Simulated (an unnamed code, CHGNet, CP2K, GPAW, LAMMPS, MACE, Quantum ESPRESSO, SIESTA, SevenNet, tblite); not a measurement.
# SIESTA runs on amorphous 59Ga2O3-41P2O5 (mol %) (64 atoms)

Aim: run amorphous 59Ga2O3-41P2O5 (mol %) (64 atoms) in SIESTA and see how near its forces come to a plane-wave reference.

Calculated with SIESTA 5.4.2; the method is named at each step.

## (1) Starting point

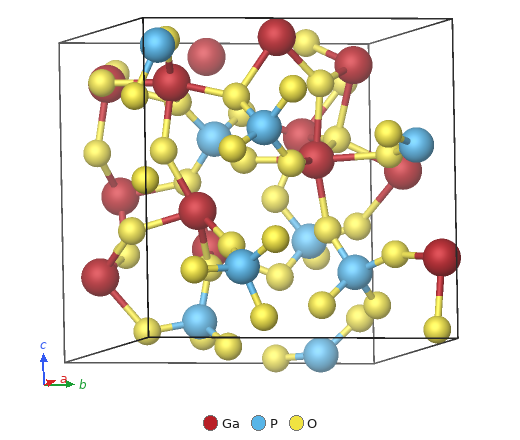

The starting structure, seen slightly off an axis (gallium red, phosphorus blue, oxygen yellow). Bonds to atoms that aren't drawn are left out.

The cell holds 64 atoms: 13 Ga, 9 P and 42 O. Its edges and angles: a = 9.037 Å, b = 9.037 Å, c = 9.037 Å, α = 90.0°, β = 90.0°, γ = 90.0°. 64 atoms (13 Fe, 9 P, 42 O) placed at random at 3.33 g/cm³, melted at 5000 K for 10 ps at fixed volume with the Morse and Coulomb pair potential with partial charges (Pedone, Malavasi, Menziani, Cormack and Segre, J. Phys. Chem. B 110, 11780 (2006)). Quenched from 5000 K to 300 K at 100 K/ps and fixed volume, held 10 ps at zero pressure, then minimised at fixed cell. Then Fe was replaced by Ga and the cell scaled by 1.005 (the potential has no terms for the new elements, so the cell is a start for a DFT relaxation).

The yardstick, on the same geometry:

- method: Kohn-Sham DFT, PBE, SSSP efficiency 1.3.0 pseudopotentials, plane waves (Quantum ESPRESSO 7.5); sssp-pbe-1.3.0-efficiency, cutoffs 60/480 Ry, Γ point
- r.m.s. force component: 1.059 eV/Å
- longest force: 3.454 eV/Å
- pressure: -0.4717 GPa
- gap (highest filled to lowest empty level): 1.376 eV
- time: 4.8 min on 2 MPI ranks of Arm Neoverse V2, shared host
- CPU time: 9.7 min

## (2) PBE, DZP, shift 0.01 Ry, mesh 500 Ry

Method: Kohn-Sham DFT, PBE, PseudoDojo 0.4.1 norm-conserving pseudopotentials (converted to PSML), numerical atomic orbitals (DZP), diagonalisation.

The .psml files are PseudoDojo norm-conserving potentials that we converted to this format, checked against plane waves on the same files for H, C, O, Si, Ge and Ca alone.

input.fdf

```
SystemLabel cell
NumberOfAtoms 64
NumberOfSpecies 3
%block ChemicalSpeciesLabel
  1 31 Ga
  2 15 P
  3 8 O
%endblock ChemicalSpeciesLabel
LatticeConstant 1.0 Ang
%block LatticeVectors
  9.03743 0.00000 0.00000
  0.00000 9.03743 0.00000
  0.00000 0.00000 9.03743
%endblock LatticeVectors
PAO.BasisSize DZP
PAO.EnergyShift 0.01 Ry
XC.Functional GGA
XC.Authors PBE
MeshCutoff 500 Ry
%block kgrid_Monkhorst_Pack
  1 0 0 0.0
  0 1 0 0.0
  0 0 1 0.0
%endblock kgrid_Monkhorst_Pack
SolutionMethod diagon
OccupationFunction FD
ElectronicTemperature 580 K
SCF.Mixer.Method Pulay
SCF.Mixer.Weight 0.15
SCF.Mixer.History 8
SCF.Mix Hamiltonian
MaxSCFIterations 300
SCF.DM.Tolerance 1e-04
SCF.H.Tolerance 1.0e-3 eV
WriteForces T
Write.HirshfeldPop T
Write.VoronoiPop T
Write.DM F
Write.H F
XML.Write F
AtomicCoordinatesFormat Fractional
%block AtomicCoordinatesAndAtomicSpecies
  0.15995 0.73606 0.69462 1
  0.32722 0.03062 0.24080 1
  0.06815 0.17100 0.51446 1
  0.56524 0.66918 0.59189 1
  0.55656 0.20977 0.83225 1
  0.04251 0.46416 0.95458 1
  0.49008 0.81688 0.89451 1
  0.91674 0.97528 0.25890 1
  0.18416 0.42897 0.34113 1
  0.24008 0.08780 0.85307 1
  0.53602 0.29208 0.43311 1
  0.42716 0.98800 0.56978 1
  0.67554 0.51986 0.96659 1
  0.84665 0.34840 0.23389 2
  0.60448 0.77884 0.23714 2
  0.83998 0.92053 0.61716 2
  0.17912 0.77978 0.01301 2
  0.17952 0.74862 0.36811 2
  0.36580 0.33866 0.10004 2
  0.87740 0.07874 0.92378 2
  0.29997 0.41471 0.67663 2
  0.81820 0.43519 0.67178 2
  0.20889 0.39281 0.06673 3
  0.69852 0.35562 0.31273 3
  0.84672 0.41624 0.07651 3
  0.22891 0.63807 0.25163 3
  0.49761 0.39403 0.01195 3
  0.38482 0.36756 0.26710 3
  0.53407 0.71210 0.37540 3
  0.90427 0.02435 0.49956 3
  0.88202 0.18405 0.22157 3
  0.45065 0.01382 0.83911 3
  0.69619 0.37996 0.77848 3
  0.16240 0.87381 0.86769 3
  0.32855 0.70848 0.97599 3
  0.85014 0.00983 0.76664 3
  0.65303 0.65690 0.13014 3
  0.97859 0.42201 0.31011 3
  0.62247 0.67268 0.82636 3
  0.72689 0.14794 0.95282 3
  0.19816 0.90228 0.12557 3
  0.92362 0.50187 0.78512 3
  0.43934 0.47104 0.60069 3
  0.01610 0.17726 0.90287 3
  0.38898 0.78672 0.67018 3
  0.28079 0.87673 0.40646 3
  0.16129 0.16130 0.32427 3
  0.73298 0.87503 0.28388 3
  0.20754 0.06039 0.63834 3
  0.67832 0.87650 0.60078 3
  0.50219 0.87675 0.14204 3
  0.91040 0.95812 0.03431 3
  0.90266 0.30868 0.59878 3
  0.54904 0.18225 0.61982 3
  0.32948 0.29100 0.78932 3
  0.74396 0.54074 0.56631 3
[... 4 atom lines left out ...]
  0.47022 0.09657 0.37452 3
  0.95459 0.79919 0.64260 3
  0.21445 0.52845 0.76521 3
  0.35480 0.17197 0.07012 3
%endblock AtomicCoordinatesAndAtomicSpecies
```

The run is started by

```
$ OMP_NUM_THREADS=1 mpirun -np 2 siesta < input.fdf > output.txt
```

Output:

```text
Version         : 5.4.2
reinit: System Name:
reinit: System Label: cell
initatom: Reading input for the pseudopotentials and atomic orbitals ----------
Species number:   1 Atomic number:   31 Label: Ga
Species number:   2 Atomic number:   15 Label: P
Species number:   3 Atomic number:    8 Label: O
Ground state valence configuration (from tables):   4s02  4p01  4d00  4f00
Ground state valence configuration (from tables):   3s02  3p03  3d00  4f00
Ground state valence configuration (from tables):   2s02  2p04  3d00  4f00
---- Processing specs for species: Ga
GGA--PBE XC_GGA_X_PBE--XC_GGA_C_PBE pb
Semicore shell(s) with 10 electrons included in the valence for Ga
---- Processing specs for species: P
GGA--PBE XC_GGA_X_PBE--XC_GGA_C_PBE pb
---- Processing specs for species: O
GGA--PBE XC_GGA_X_PBE--XC_GGA_C_PBE pb
Semicore shell(s): 3d
Fallback to non-perturbative polarization scheme for Ga
Please see the manual if this is not desired in principle
Ga pseudopotential only contains V_ls up to l=2 -- lmxkb reset.
P pseudopotential only contains V_ls up to l=2 -- lmxkb reset.
O pseudopotential only contains V_ls up to l=2 -- lmxkb reset.
Using PAO.SplitTailNorm
%block ChemicalSpeciesLabel
    1   31 Ga                      # Species index, atomic number, species label
    2   15 P                       # Species index, atomic number, species label
    3    8 O                       # Species index, atomic number, species label
%endblock ChemicalSpeciesLabel
%block PAO.Basis                 # Define Basis set
Ga                    4                    # Species label, number of l-shells
 n=4   0   2                         # n, l, Nzeta
   5.761      4.135
   1.000      1.000
 n=4   1   2                         # n, l, Nzeta
   7.969      5.866
[...]
n=3   2   1                         # n, l, Nzeta
   3.094
   1.000
 n=4   2   1                         # n, l, Nzeta
   7.969
   1.000
P                     2                    # Species label, number of l-shells
 n=3   0   2                         # n, l, Nzeta
[...]
n=3   1   2 P   1                   # n, l, Nzeta, Polarization, NzetaPol
[...]
O                     2                    # Species label, number of l-shells
 n=2   0   2                         # n, l, Nzeta
[...]
n=2   1   2 P   1                   # n, l, Nzeta, Polarization, NzetaPol
   4.300      2.782
   1.000      1.000
%endblock PAO.Basis
coor:   Atomic-coordinates input format  =     Fractional
siesta: System type = bulk
initatomlists: Number of atoms, orbitals, and projectors:     64   897   942
siesta: ******************** Simulation parameters ****************************
Total number of electrons:   466.000000
Total ionic charge:   466.000000
 Kpoints in:            1 . Kpoints trimmed:            1
siesta: k-grid: Number of k-points = 1
siesta: k-points from Monkhorst-Pack grid
siesta: k-cutoff (effective) =     4.519 Ang
siesta: k-point supercell and displacements
siesta: k-grid:     1     0     0      0.000
siesta: k-grid:     0     1     0      0.000
siesta: k-grid:     0     0     1      0.000
                     ====================================
                        Single-point calculation
                     ====================================
outcell: Unit cell vectors (Ang):
        9.037430    0.000000    0.000000
        0.000000    9.037430    0.000000
        0.000000    0.000000    9.037430
outcell: Cell vector modules (Ang)   :    9.037430    9.037430    9.037430
outcell: Cell angles (23,13,12) (deg):     90.0000     90.0000     90.0000
outcell: Cell volume (Ang**3)        :    738.1334
Gamma-point calculation with interaction between periodic images
Gamma-point calculation with interaction between periodic images
Some features might not work optimally:
Some features might not work optimally:
e.g. DM initialization from atomic data
e.g. DM initialization from atomic data
new_DM -- step:     1
Initializing Density Matrix...
Attempting to read DM from file... Failed...
DM filled with atomic data:
InitMesh: MESH = 128 x 128 x 128 = 2097152
InitMesh: Mesh cutoff (required, used) =   500.000   554.411 Ry
stepf: Fermi-Dirac step function
        iscf     Eharris(eV)        E_KS(eV)     FreeEng(eV)     dDmax    Ef(eV) dHmax(eV)
   scf:    1   -47410.508433   -47582.871994   -47582.871994  1.761197 -5.368011  9.966394
   scf:    2   -47643.488225   -47615.683226   -47615.683226  0.070817 -5.804279  6.899673
   scf:    3   -47643.592358   -47635.872888   -47635.872890  0.136241 -5.014088  2.176503
[...]
scf:   12   -47636.714301   -47636.714299   -47636.714318  0.000147 -5.284257  0.000605
   scf:   13   -47636.714300   -47636.714300   -47636.714318  0.000025 -5.284191  0.000316
SCF Convergence by DM+H criterion
max |DM_out - DM_in|         :     0.0000245845
max |H_out - H_in|      (eV) :     0.0003157820
SCF cycle converged after 13 iterations
Using DM_out to compute the final energy and forces
siesta: E_KS(eV) =           -47636.7143
siesta: E_KS - E_eggbox =    -47636.7143
siesta: Atomic forces (eV/Ang):
     1    0.203849    0.567044   -0.868202
     2   -0.309007   -0.388698    0.693374
     3    0.697340   -0.713908    0.550164
[...]
63   -1.403860    2.080943    1.409811
    64   -0.010524   -2.543182   -0.613067
----------------------------------------
   Tot    0.002509   -0.005795   -0.008509
----------------------------------------
   Max    3.087921
   Res    1.217960    sqrt( Sum f_i^2 / 3N )
----------------------------------------
   Max    3.087921    constrained
Stress tensor Voigt[x,y,z,yz,xz,xy] (kbar):        0.07      -23.46      -35.08      -10.91      -10.21       -8.97
(Free)E + p*V (eV/cell)   -47627.7360
Target enthalpy (eV/cell)   -47636.7143
siesta: Program's energy decomposition (eV):
siesta: Ebs     =     -7336.865903
siesta: Eions   =     60081.956906
siesta: Ena     =      5634.559360
siesta: Ekin    =     35870.534986
siesta: Enl     =    -16450.050228
siesta: DEna    =       106.344195
siesta: DUscf   =        30.725994
siesta: Ex      =    -12001.645007
siesta: Ec      =      -745.226696
siesta: Exc     =    -12746.871702
siesta: Eharris =    -47636.714300
siesta: Etot    =    -47636.714300
siesta: FreeEng =    -47636.714318
siesta: Final energy (eV):
siesta:  Band Struct. =   -7336.865903
siesta:       Kinetic =   35870.534986
siesta:       Hartree =   15472.008590
siesta:         Exch. =  -12001.645007
siesta:         Corr. =    -745.226696
siesta:   Exch.-corr. =  -12746.871702
siesta:  Ion-electron =  -63415.639161
siesta:       Ion-ion =  -22816.747013
siesta:         Total =  -47636.714300
siesta:         Fermi =      -5.284191
siesta: Stress tensor (static) (eV/Ang**3):
siesta:     0.000046   -0.005598   -0.006372
siesta:    -0.005598   -0.014643   -0.006812
siesta:    -0.006372   -0.006812   -0.021893
siesta: Cell volume =        738.133370 Ang**3
siesta: Pressure (static):
siesta:                Solid            Molecule  Units
siesta:           0.00013248         -0.00011780  Ry/Bohr**3
siesta:           0.01216353         -0.01081567  eV/Ang**3
siesta:          19.48812000        -17.32861594  kBar
    Orbital volume contribution        =          27.645410 eV
    (Free)E + p_basis*V_orbitals       =      -47609.068909 eV
    (Free)Eharris+ p_basis*V_orbitals  =      -47609.068909 eV
Hirshfeld Atomic Populations:
Atom #   charge [q] valence [e]  Species
     1     0.527583   12.472417  Ga
     2     0.446344   12.553656  Ga
     3     0.463677   12.536323  Ga
[...]
14     0.404534    4.595466  P
    15     0.353767    4.646233  P
    16     0.430520    4.569480  P
[...]
23    -0.214352    6.214352  O
    24    -0.228065    6.228065  O
    25    -0.179557    6.179557  O
[...]
--------------------
 Total     0.000011
Voronoi Atomic Populations:
Atom #   charge [q] valence [e]  Species
[...]
12     0.567539   12.432461  Ga
    13     0.604558   12.395442  Ga
[...]
21     0.518960    4.481040  P
    22     0.521165    4.478835  P
[...]
63    -0.250135    6.250135  O
    64    -0.238596    6.238596  O
--------------------
 Total     0.000011
```

Banners, paths, timers and routine set-up lines are dropped from the logs unmarked, and long logs keep their key lines alone; longer cuts are marked.

Numbers from this run, and their distance from the reference:

```
r.m.s. force component                           : 1.218 eV/Å
r.m.s. difference of force components            : 208.9 meV/Å
longest difference of force vectors              : 575.5 meV/Å
force difference over r.m.s. force               : 19.72 %
slope of forces against the reference's          : 1.142
correlation of force components                  : 0.9929
gap (highest filled to lowest empty level) : 1.206 eV
gap difference                                   : -0.1695 eV
pressure                                         : 1.949 GPa
pressure difference                              : 2.421 GPa
```

Length of the force difference by element (eV/Å):

| element | atoms | mean | most |
| --- | --- | --- | --- |
| Ga | 13 | 0.17 | 0.31 |
| O | 42 | 0.40 | 0.58 |
| P | 9 | 0.25 | 0.40 |

Levels nearest the highest filled one (eV from it): -0.92, -0.87, -0.80, -0.76, -0.71, -0.68, -0.63, -0.54, -0.45, -0.32, -0.03, 0.00, 1.21, 2.52, 2.94, 2.96, 3.23, 3.37, 3.49, 3.85, 3.93, 4.06, 4.23, 4.51.

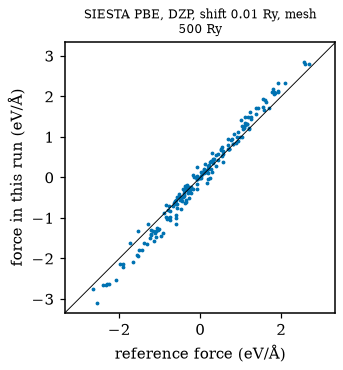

Force components against those of the reference; the line marks equality.

Local excerpt of 9 atoms (numbers count through the whole input) about O47, whose charge lies farthest from its element's mean; x, y, z are measured from there.

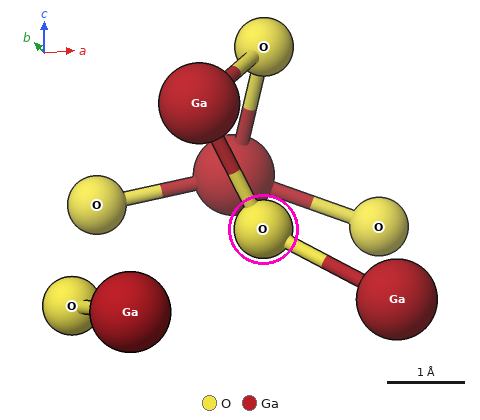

The atoms of the table, within 2.9 Å (arrows a, b, c point along x, y, z); some may hide others; the central atom is ringed.

| atom | x | y | z | distance (Å) | bonds | Hirshfeld charge (e) | Fx | Fy | Fz (eV/Å) |
| --- | --- | --- | --- | --- | --- | --- | --- | --- | --- |
| O47 | 0.00 | 0.00 | 0.00 | 0.00 | 3 | -0.36 | -0.65 | 0.45 | 0.39 |
| Ga3 | -0.84 | 0.09 | 1.72 | 1.92 | 5 | 0.46 | 0.70 | -0.71 | 0.55 |
| Ga2 | 1.50 | -1.18 | -0.75 | 2.05 | 6 | 0.45 | -0.31 | -0.39 | 0.69 |
| Ga9 | 0.21 | 2.42 | 0.15 | 2.43 | 6 | 0.52 | -0.23 | 0.36 | -0.54 |
| O60 | 0.43 | 1.70 | 2.02 | 2.68 | 3 | -0.19 | -1.41 | -0.50 | -2.21 |
| O31 | -2.52 | 0.21 | -0.93 | 2.70 | 2 | -0.26 | 0.19 | -1.49 | -0.39 |
| O28 | 2.02 | 1.86 | -0.52 | 2.80 | 3 | -0.18 | 0.39 | 0.99 | 2.19 |
| Ga8 | -2.21 | -1.68 | -0.59 | 2.84 | 5 | 0.54 | -0.69 | -0.28 | -0.67 |
| O38 | -1.65 | 2.36 | -0.13 | 2.88 | 2 | -0.23 | 0.81 | 1.50 | 1.06 |

Forces lie 20 % from the reference's.

## (3) PBE, SZP, shift 0.01 Ry, mesh 500 Ry

Method: Kohn-Sham DFT, PBE, PseudoDojo 0.4.1 norm-conserving pseudopotentials (converted to PSML), numerical atomic orbitals (SZP), diagonalisation.

Edit input.fdf of step 2 so:

```diff
@@ -14,3 +14,3 @@
 %endblock LatticeVectors
-PAO.BasisSize DZP
+PAO.BasisSize SZP
 PAO.EnergyShift 0.01 Ry
```

Output:

```text
Version         : 5.4.2
reinit: System Name:
reinit: System Label: cell
initatom: Reading input for the pseudopotentials and atomic orbitals ----------
Species number:   1 Atomic number:   31 Label: Ga
Species number:   2 Atomic number:   15 Label: P
Species number:   3 Atomic number:    8 Label: O
Ground state valence configuration (from tables):   4s02  4p01  4d00  4f00
Ground state valence configuration (from tables):   3s02  3p03  3d00  4f00
Ground state valence configuration (from tables):   2s02  2p04  3d00  4f00
---- Processing specs for species: Ga
[... lines left out ...]
        iscf     Eharris(eV)        E_KS(eV)     FreeEng(eV)     dDmax    Ef(eV) dHmax(eV)
[... lines left out ...]
SCF Convergence by DM+H criterion
[... lines left out ...]
SCF cycle converged after 13 iterations
[... lines left out ...]
   Max    4.239350
[... lines left out ...]
   Max    4.239350    constrained
Stress tensor Voigt[x,y,z,yz,xz,xy] (kbar):      -38.26      -57.45      -68.65      -11.85      -10.84       -9.71
[... lines left out ...]
siesta: FreeEng =    -47616.484284
[... lines left out ...]
siesta:         Fermi =      -5.273707
[... lines left out ...]
siesta:    -0.006062   -0.035859   -0.007397
siesta:    -0.006764   -0.007396   -0.042846
siesta: Cell volume =        738.133370 Ang**3
siesta: Pressure (static):
siesta:                Solid            Molecule  Units
siesta:           0.00037244         -0.00000245  Ry/Bohr**3
siesta:           0.03419599         -0.00022513  eV/Ang**3
siesta:          54.78800917         -0.36070133  kBar
    Orbital volume contribution        =          22.964004 eV
    (Free)E + p_basis*V_orbitals       =      -47593.520280 eV
    (Free)Eharris+ p_basis*V_orbitals  =      -47593.520281 eV
Hirshfeld Atomic Populations:
Atom #   charge [q] valence [e]  Species
     1     0.548631   12.451369  Ga
     2     0.462592   12.537408  Ga
     3     0.485795   12.514205  Ga
[...]
14     0.408965    4.591035  P
    15     0.355211    4.644789  P
    16     0.432351    4.567649  P
[...]
23    -0.222452    6.222452  O
    24    -0.240546    6.240546  O
    25    -0.187434    6.187434  O
[...]
--------------------
 Total    -0.000001
Voronoi Atomic Populations:
Atom #   charge [q] valence [e]  Species
[...]
12     0.579458   12.420542  Ga
    13     0.641074   12.358926  Ga
[...]
21     0.597131    4.402869  P
    22     0.608523    4.391477  P
[...]
63    -0.285313    6.285313  O
    64    -0.269707    6.269707  O
--------------------
 Total    -0.000001
```

Numbers from this run, and their distance from the reference:

| Item | Value |
| --- | --- |
| r.m.s. force component | 1.669 eV/Å |
| r.m.s. difference of force components | 704.8 meV/Å |
| longest difference of force vectors | 2003 meV/Å |
| force difference over r.m.s. force | 66.55 % |
| slope of forces against the reference's | 1.521 |
| correlation of force components | 0.9648 |
| gap (highest filled to lowest empty level) | 1.19 eV |
| gap difference | -0.1852 eV |
| pressure | 5.479 GPa |
| pressure difference | 5.95 GPa |

This is a coarse setting, run to see what it loses.

Against the first run (20 %), the force difference from the reference is 67 %, with 641 basis functions against 897: the smaller basis costs accuracy.

The difference per atom is largest on O (1.4 eV/Å on average, against 0.34 on Ga).

(Part 1 of 2 ends here.)

[Also dropped from logs without a mark: logging warnings of Python, and SIESTA's first energy breakdown and zero terms.]

[Logs are printed without paths, hosts, clocks, repeated set-up lines and the standing remarks that a program may print on its own settings, such as how far it seeks lower states.]

[Hosts, paths, dates, database ids (printed as entryN), source tags and the programs' standing remarks are cut or masked in the printed files.]
